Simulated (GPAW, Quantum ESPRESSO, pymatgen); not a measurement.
# Te: a ladder of relaxations against experiment

The experiment: a structure determination of Te (Acta Crystallographica C 45 941 1989; from the Crystallography Open Database) gives coordinates of symmetry P3_121 and, in the standard setting, a = 4.4560 Å, c = 5.9210 Å; the temperature isn't stated. Of 2 other database entries left by a screen for date, conditions and known doubts (one for each paper, copies merged, outliers from papers on other subjects dropped), 2 agree within 0.3 % on the edges; their volumes differ by -0.5 to +0.2 %. The database also has entries of this formula in C2/m, which weren't examined. The runs start from another database entry of the same phase, not among these (a = 4.4580 Å, c = 5.9250 Å). The calculations give a static lattice, without the thermal and zero-point expansion that the measured cell holds, so a cell somewhat smaller than measured can be the better one. How near does each level of theory come, and at what cost?

Program: Quantum ESPRESSO 7.5. Level of theory: plane-wave DFT, scalar-relativistic, without spin-orbit coupling; levels PBE, LDA, vdW-DF-cx, rVV10, rev-vdW-DF2 and PBE-D3(BJ), program as each step says. Results are calculated unless marked as measured.

**1. Starting point**

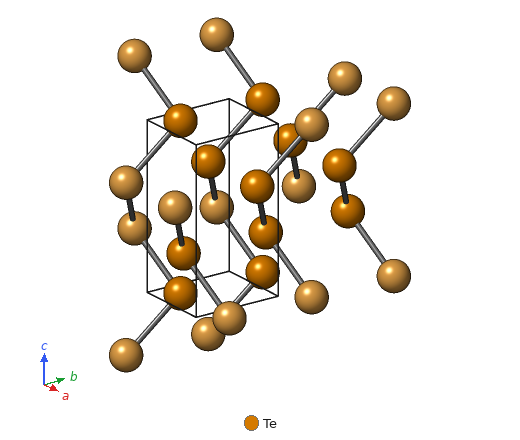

Start, viewed slightly off an axis; tellurium orange. 1×2×1 cells are drawn. Some periodic images of atoms are drawn too.

**2. PBE, the base run (Quantum ESPRESSO, GBRV 1.5 ultrasoft)**

PBE is the base level; it sets the cell against which the other runs are read. The cutoff is 544 eV.

Input file pw.in:

```
&control
  calculation = 'vc-relax'
  pseudo_dir = './'
  outdir = './tmp'
  disk_io = 'none'
  tstress = .true.
  tprnfor = .true.
  forc_conv_thr = 3.89e-04
  etot_conv_thr = 1.0e-4
  nstep = 60
/
&system
  ibrav = 0
  nat = 3
  ntyp = 1
  ecutwfc = 40
  ecutrho = 240
  occupations = 'smearing'
  smearing = 'fd'
  degauss = 0.00367
/
&electrons
  conv_thr = 1.5e-08
  mixing_beta = 0.4
  electron_maxstep = 120
/
&ions
/
&cell
  press_conv_thr = 0.15
/
ATOMIC_SPECIES
  Te 127.600 te_pbe_v1.uspp.F.UPF
CELL_PARAMETERS angstrom
  4.45800000 0.00000000 0.00000000
  -2.22900000 3.86074125 0.00000000
  0.00000000 0.00000000 5.92500000
ATOMIC_POSITIONS crystal
  Te 0.74500000 0.00000000 0.33333333
  Te 0.00000000 0.74500000 0.66666667
  Te 0.25500000 0.25500000 0.00000000
K_POINTS automatic
  9 9 6 0 0 0
```

Command:

```
$ OMP_NUM_THREADS=1 mpirun -n 4 pw.x -nk 4 -in pw.in > pw.x.log
```

The program printed:

```text
Program PWSCF v.7.5 starts

     This program is part of the open-source Quantum ESPRESSO suite
     for quantum simulation of materials; please cite
         "P. Giannozzi et al., J. Phys.:Condens. Matter 21 395502 (2009);
         "P. Giannozzi et al., J. Phys.:Condens. Matter 29 465901 (2017);
         "P. Giannozzi et al., J. Chem. Phys. 152 154105 (2020);
          URL
     in publications or presentations arising from this work. More details at

     Parallel version (MPI & OpenMP), running on       4 processor cores
     Number of MPI processes:                 4
     Threads/MPI process:                     1

     MPI processes distributed on     1 nodes
     51861 MiB available memory on the printing compute node when the environment starts

     Current dimensions of program PWSCF are:
     Max number of different atomic species (ntypx) = 10
     Max number of k-points (npk) =  40000
     Max angular momentum in pseudopotentials (lmaxx) =  4
     Message from routine setup:
     using ibrav=0 with symmetry is DISCOURAGED, use correct ibrav instead

     K-points division:     npool     =       4
     Subspace diagonalization in iterative solution of the eigenvalue problem:
     a serial algorithm will be used

     G-vector sticks info
     --------------------
     sticks:   dense  smooth     PW     G-vecs:    dense   smooth      PW
     Sum        1159     769    241                43165    23433    3805

     Using Slab Decomposition

     bravais-lattice index     =            0
     lattice parameter (alat)  =       8.4244  a.u.
     unit-cell volume          =     688.1700 (a.u.)^3
     number of atoms/cell      =            3
     number of atomic types    =            1
     number of electrons       =        18.00
     number of Kohn-Sham states=           13
     kinetic-energy cutoff     =      40.0000  Ry
     charge density cutoff     =     240.0000  Ry
     scf convergence threshold =      1.5E-08
     mixing beta               =       0.4000
     number of iterations used =            8  plain     mixing
     energy convergence thresh.=      1.0E-04
     force convergence thresh. =      3.9E-04
     press convergence thresh. =      1.5E-01
     Exchange-correlation= SLA  PW   PBE  PBE
                           (   1   4   3   4   0   0   0)
     nstep                     =           60

     celldm(1)=   8.424399  celldm(2)=   0.000000  celldm(3)=   0.000000
     celldm(4)=   0.000000  celldm(5)=   0.000000  celldm(6)=   0.000000

     crystal axes: (cart. coord. in units of alat)
               a(1) = (   1.000000   0.000000   0.000000 )
               a(2) = (  -0.500000   0.866025   0.000000 )
               a(3) = (   0.000000   0.000000   1.329071 )

     reciprocal axes: (cart. coord. in units 2 pi/alat)
               b(1) = (  1.000000  0.577350 -0.000000 )
               b(2) = (  0.000000  1.154701  0.000000 )
               b(3) = (  0.000000 -0.000000  0.752405 )

     PseudoPot. # 1 for Te read from file:
     ./te_pbe_v1.uspp.F.UPF
     Pseudo is Ultrasoft + core correction, Zval =  6.0
     Generated by new atomic code, or converted to UPF format
     Using radial grid of  891 points,  5 beta functions with:
                l(1) =   0
                l(2) =   0
                l(3) =   1
                l(4) =   1
                l(5) =   2
     Q(r) pseudized with  6 coefficients,  rinner =    1.800   1.800   1.800
                                                       1.800   1.800

     atomic species   valence    mass     pseudopotential
     Te                6.00   127.60000     Te( 1.00)

      6 Sym. Ops. (no inversion) found ( 4 have fractional translation)

   Cartesian axes

     site n.     atom                  positions (alat units)
         1        Te     tau(   1) = (   0.7450000   0.0000000   0.4430238  )
         2        Te     tau(   2) = (  -0.3725000   0.6451889   0.8860476  )
         3        Te     tau(   3) = (   0.1275000   0.2208365   0.0000000  )

     number of k points=    62  Fermi-Dirac smearing, width (Ry)=  0.0037
     [... k-point list left out ...]

     Dense  grid:    43165 G-vectors     FFT dimensions: (  45,  45,  60)

     Smooth grid:    23433 G-vectors     FFT dimensions: (  36,  36,  45)

     Estimated max dynamical RAM per process >      59.75 MB

     Estimated total dynamical RAM >     207.39 MB

     Initial potential from superposition of free atoms

     starting charge      17.9993, renormalised to      18.0000
     Starting wfcs are   12 randomized atomic wfcs +    1 random wfcs

     total cpu time spent up to now is        0.7 secs

     per-process dynamical memory:    37.8 Mb

     Self-consistent Calculation

     iteration #  1     ecut=    40.00 Ry     beta= 0.40
     Davidson diagonalization with overlap
     ethr =  1.00E-02,  avg # of iterations =  6.5

     Threshold (ethr) on eigenvalues was too large:
     Diagonalizing with lowered threshold

     Davidson diagonalization with overlap
     ethr =  9.48E-05,  avg # of iterations =  4.8

     total cpu time spent up to now is        3.0 secs

     total energy              =     -79.49004750 Ry
     estimated scf accuracy    <       0.01635639 Ry

     iteration #  2     ecut=    40.00 Ry     beta= 0.40
[...]
kinetic-energy cutoff     =      40.0000  Ry
     charge density cutoff     =     240.0000  Ry
     scf convergence threshold =      1.5E-10
     mixing beta               =       0.4000
     number of iterations used =            8  plain     mixing
     press convergence thresh. =      1.5E-01
     Exchange-correlation= SLA  PW   PBE  PBE
                           (   1   4   3   4   0   0   0)

     celldm(1)=   8.424399  celldm(2)=   0.000000  celldm(3)=   0.000000
     celldm(4)=   0.000000  celldm(5)=   0.000000  celldm(6)=   0.000000

     crystal axes: (cart. coord. in units of alat)
               a(1) = (   1.003659   0.000000   0.000000 )
               a(2) = (  -0.501829   0.869194  -0.000000 )
               a(3) = (  -0.000000  -0.000000   1.336307 )

     reciprocal axes: (cart. coord. in units 2 pi/alat)
               b(1) = (  0.996354  0.575246  0.000000 )
               b(2) = ( -0.000000  1.150491  0.000000 )
               b(3) = ( -0.000000 -0.000000  0.748331 )

     PseudoPot. # 1 for Te read from file:
     ./te_pbe_v1.uspp.F.UPF
     Pseudo is Ultrasoft + core correction, Zval =  6.0
     Generated by new atomic code, or converted to UPF format
     Using radial grid of  891 points,  5 beta functions with:
                l(1) =   0
                l(2) =   0
                l(3) =   1
                l(4) =   1
                l(5) =   2
     Q(r) pseudized with  6 coefficients,  rinner =    1.800   1.800   1.800
                                                       1.800   1.800

     atomic species   valence    mass     pseudopotential
     Te                6.00   127.60000     Te( 1.00)

      6 Sym. Ops. (no inversion) found ( 4 have fractional translation)

   Cartesian axes

     site n.     atom                  positions (alat units)
         1        Te     tau(   1) = (   0.7273221   0.0000000   0.4454357  )
         2        Te     tau(   2) = (  -0.3636611   0.6298794   0.8908715  )
         3        Te     tau(   3) = (   0.1381684   0.2393146   0.0000000  )

     number of k points=    62  Fermi-Dirac smearing, width (Ry)=  0.0037
     [... k-point list left out ...]

     Dense  grid:    43771 G-vectors     FFT dimensions: (  45,  45,  60)

     Smooth grid:    23757 G-vectors     FFT dimensions: (  36,  36,  45)

     Estimated max dynamical RAM per process >      60.76 MB

     Estimated total dynamical RAM >     211.00 MB

     Initial potential from superposition of free atoms

     starting charge      17.9993, renormalised to      18.0000
     Starting wfcs are   12 randomized atomic wfcs +    1 random wfcs

[...]
per-process dynamical memory:    43.7 Mb

     Self-consistent Calculation

[...]
c_bands:  1 eigenvalues not converged
     c_bands:  1 eigenvalues not converged
     c_bands:  1 eigenvalues not converged
     c_bands:  1 eigenvalues not converged
     c_bands:  1 eigenvalues not converged
     c_bands:  1 eigenvalues not converged
     c_bands:  1 eigenvalues not converged
     c_bands:  1 eigenvalues not converged
     c_bands:  1 eigenvalues not converged
     c_bands:  1 eigenvalues not converged
[...]
total energy              =     -79.49784653 Ry
[...]
iteration #  5     ecut=    40.00 Ry     beta= 0.40
     Davidson diagonalization with overlap
     ethr =  1.72E-08,  avg # of iterations =  4.2

     total cpu time spent up to now is      131.2 secs

     total energy              =     -79.49784862 Ry
     estimated scf accuracy    <       0.00000039 Ry

     iteration #  6     ecut=    40.00 Ry     beta= 0.40
     Davidson diagonalization with overlap
     ethr =  2.16E-09,  avg # of iterations =  3.5

     total cpu time spent up to now is      132.4 secs

     total energy              =     -79.49784876 Ry
     estimated scf accuracy    <       0.00000004 Ry

     iteration #  7     ecut=    40.00 Ry     beta= 0.40
     Davidson diagonalization with overlap
     ethr =  2.33E-10,  avg # of iterations =  2.1

     total cpu time spent up to now is      133.4 secs

     total energy              =     -79.49784876 Ry
     estimated scf accuracy    <       0.00000003 Ry

     iteration #  8     ecut=    40.00 Ry     beta= 0.40
     Davidson diagonalization with overlap
     ethr =  1.61E-10,  avg # of iterations =  2.0

     total cpu time spent up to now is      134.3 secs

     total energy              =     -79.49784877 Ry
     estimated scf accuracy    <          1.8E-09 Ry

     iteration #  9     ecut=    40.00 Ry     beta= 0.40
     Davidson diagonalization with overlap
     ethr =  9.97E-12,  avg # of iterations =  1.4

     total cpu time spent up to now is      135.1 secs

     End of self-consistent calculation
     [... eigenvalues left out ...]
     the Fermi energy is     5.9755 ev

!    total energy              =     -79.49784877 Ry
     estimated scf accuracy    <          6.3E-11 Ry
     smearing contrib. (-TS)   =      -0.00004693 Ry
     internal energy E=F+TS    =     -79.49780184 Ry

     The total energy is F=E-TS. E is the sum of the following terms:
     one-electron contribution =       9.98963389 Ry
     hartree contribution      =       3.16413731 Ry
     xc contribution           =     -43.17776525 Ry
     ewald contribution        =     -49.47380778 Ry

     convergence has been achieved in   9 iterations

     Forces acting on atoms (cartesian axes, Ry/au):

     atom    1 type  1   force =    -0.00007344   -0.00000000   -0.00000000
     atom    2 type  1   force =     0.00003672   -0.00006360   -0.00000000
     atom    3 type  1   force =     0.00003672    0.00006360    0.00000000

     Total force =     0.000127     Total SCF correction =     0.000009

     Computing stress (Cartesian axis) and pressure

          total   stress  (Ry/bohr**3)                   (kbar)     P=        0.09
   0.00000066   0.00000000   0.00000000            0.10        0.00        0.00
  -0.00000000   0.00000066   0.00000000           -0.00        0.10        0.00
   0.00000000   0.00000000   0.00000048            0.00        0.00        0.07

     Message from routine punch:
     Nothing written, as per user request (disk_io='none')

     [... timings left out ...]
=------------------------------------------------------------------------------=
   JOB DONE.
=------------------------------------------------------------------------------=
```

Elapsed: 2.3 min, on 4 MPI ranks of Arm Neoverse V1, shared host; peak memory 0.36 GiB.

Relaxation path:

```csv
step,energy less that of the first step (eV),largest force (eV/Å),volume (Å³)
1,0.0000,0.7349,101.98
2,-0.0545,0.4764,103.66
3,-0.0879,0.2017,105.66
4,-0.0927,0.0949,106.36
5,-0.0942,0.0610,106.38
6,-0.0959,0.0360,106.19
7,-0.0985,0.0103,105.69
8,-0.1009,0.0098,104.82
9,-0.1019,0.0130,103.91
10,-0.1020,0.0050,103.80
11,-0.1021,0.0072,103.70
12,-0.1021,0.0102,103.67
13,-0.1021,0.0114,103.63
14,-0.1022,0.0115,103.56
15,-0.1023,0.0101,103.47
16,-0.1024,0.0057,103.34
17,-0.1024,0.0019,103.28
18,-0.1024,0.0019,103.28
```

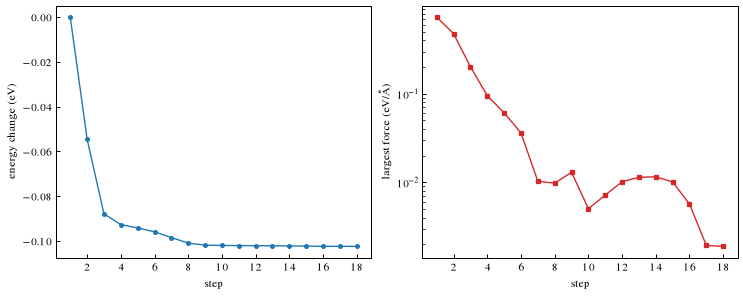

Energy and largest force along the relaxation.

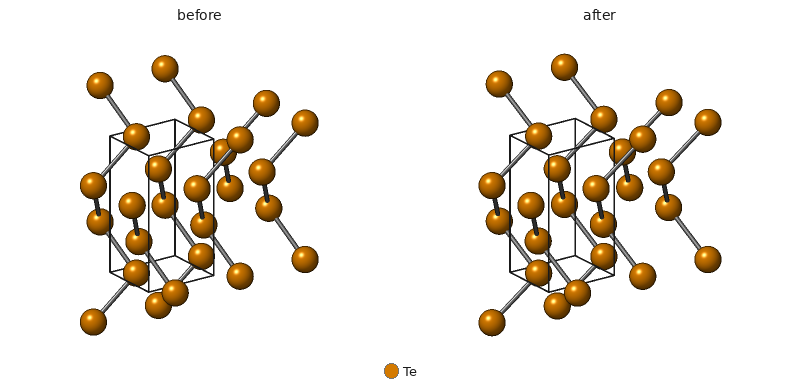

Before and after, at one scale.

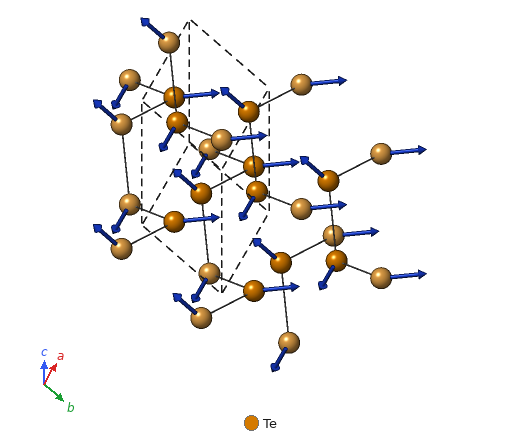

Displacements in the relaxation, exaggerated, measured against the changing cell; the longest in the cell stands for 0.09 Å. 1×2×1 cells are drawn. Some periodic images of atoms are drawn too.

```csv
"conventional cell, symmetrised",before,after,change
a (Å),4.458,4.474,+0.4 %
b (Å),4.458,4.474,+0.4 %
c (Å),5.925,5.957,+0.5 %
volume (Å³/atom),33.99,34.43,+1.3 %
```

The atoms that moved most (Å, as changes of fractional coordinates times the final cell):

```csv
atom,dx,dy,dz,length
Te2,0.045,-0.079,0.000,0.091
Te3,0.045,0.079,0.000,0.091
Te1,-0.091,0.000,0.000,0.091
```

The relaxed structure:

```cif
data_structure
_symmetry_space_group_name_H-M 'P 1'
_symmetry_Int_Tables_number 1
_cell_length_a 4.4743
_cell_length_b 4.4743
_cell_length_c 5.9573
_cell_angle_alpha 90.000
_cell_angle_beta 90.000
_cell_angle_gamma 120.000
_cell_volume 103.28
loop_
_atom_site_label
_atom_site_type_symbol
_atom_site_fract_x
_atom_site_fract_y
_atom_site_fract_z
_atom_site_occupancy
Te1 Te 0.72467 0.00000 0.33333 1
Te2 Te 0.00000 0.72467 0.66667 1
Te3 Te 0.27533 0.27533 0.00000 1
```

Quantum ESPRESSO ends a cell relaxation with one calculation on a basis chosen anew, whose energy isn't comparable with those of the walk. The program keeps the symmetry of the start, so no distortion to lower symmetry was tested.

Conventional cell: a = 4.4743 Å (+0.41 %), c = 5.9573 Å (+0.61 %); volume 34.428 Å³ an atom.

PBE: volume error +1.4 %.

**3. LDA**

LDA binds too strongly as a rule, so it should give a small cell.

pw.in: that of step 2 with these lines changed.

```diff
@@ -32,3 +32,3 @@
 ATOMIC_SPECIES
-  Te 127.600 te_pbe_v1.uspp.F.UPF
+  Te 127.600 te_lda_v1.uspp.F.UPF
 CELL_PARAMETERS angstrom
```

The program printed:

```text
[banner, memory and clock lines left out]
Program PWSCF v.7.5 starts

          URL

     Message from routine setup:
     using ibrav=0 with symmetry is DISCOURAGED, use correct ibrav instead

     G-vector sticks info

     bravais-lattice index     =            0
     lattice parameter (alat)  =       8.4244  a.u.
     unit-cell volume          =     688.1700 (a.u.)^3
     number of atoms/cell      =            3
[...]
Total force =     0.000136     Total SCF correction =     0.000001

     Computing stress (Cartesian axis) and pressure

          total   stress  (Ry/bohr**3)                   (kbar)     P=        0.09
[...]
0.00000000   0.00000068   0.00000000            0.00        0.10        0.00
   0.00000000   0.00000000   0.00000042            0.00        0.00        0.06

     Message from routine punch:
     Nothing written, as per user request (disk_io='none')

     [... timings left out ...]
[key lines of the parts left out:]
!    total energy              =     -79.62492505 Ry
the Fermi energy is     6.9344 ev
convergence has been achieved in   9 iterations
```

The job ended after 2 min (4 MPI ranks; peak memory 0.35 GiB; 8.1 min of CPU time).

Conventional cell: a = 4.2646 Å (-4.30 %), c = 5.9117 Å (-0.16 %); volume 31.037 Å³ an atom.

LDA: volume error -8.6 %, against +1.4 % for PBE; the edges move by 4.69 % at most.

**4. vdW-DF-cx**

vdW-DF-cx is a nonlocal functional that holds dispersion in the density itself; it runs on the PBE potentials.

pw.in: that of step 3 with these lines changed.

```diff
@@ -20,2 +20,3 @@
   degauss = 0.00367
+  input_dft = 'vdw-df-cx'
 /
@@ -32,3 +33,3 @@
 ATOMIC_SPECIES
-  Te 127.600 te_lda_v1.uspp.F.UPF
+  Te 127.600 te_pbe_v1.uspp.F.UPF
 CELL_PARAMETERS angstrom
```

The program printed:

```text
[banner, memory and clock lines left out]
Program PWSCF v.7.5 starts

          URL

     IMPORTANT: XC functional enforced from input :
     Exchange-correlation= VDW-DF-CX
                           (   1   4  27   0   1   0   0)
     Any further DFT definition will be discarded
     Please, verify this is what you really want

     Message from routine setup:
     using ibrav=0 with symmetry is DISCOURAGED, use correct ibrav instead

[...]
0.00000000   0.00000000  -0.00000008            0.00        0.00       -0.01

     Message from routine punch:
     Nothing written, as per user request (disk_io='none')

     [... timings left out ...]
Note: The following floating-point exceptions are signalling: IEEE_UNDERFLOW_FLAG
Note: The following floating-point exceptions are signalling: IEEE_UNDERFLOW_FLAG
Note: The following floating-point exceptions are signalling: IEEE_UNDERFLOW_FLAG
Note: The following floating-point exceptions are signalling: IEEE_UNDERFLOW_FLAG
[key lines of the parts left out:]
!    total energy              =     -79.43298236 Ry
the Fermi energy is     6.6868 ev
convergence has been achieved in   9 iterations
```

Run time: 3.1 min. Hardware: 4 MPI ranks; peak memory 0.67 GiB.

Conventional cell: a = 4.3151 Å (-3.16 %), c = 5.9835 Å (+1.06 %); volume 32.162 Å³ an atom.

vdW-DF-cx: volume error -5.2 %, against +1.4 % for PBE; the edges move by 3.56 % at most.

(Part 1 of 2 ends here.)

[Logs are printed without paths, hosts, clocks, repeated set-up lines and the standing remarks that a program may print on its own settings, such as how far it seeks lower states.]

[Hosts, paths, dates, database ids (printed as entryN), source tags and the programs' standing remarks are cut or masked in the printed files.]

[Quantum ESPRESSO's closing line is left out.]
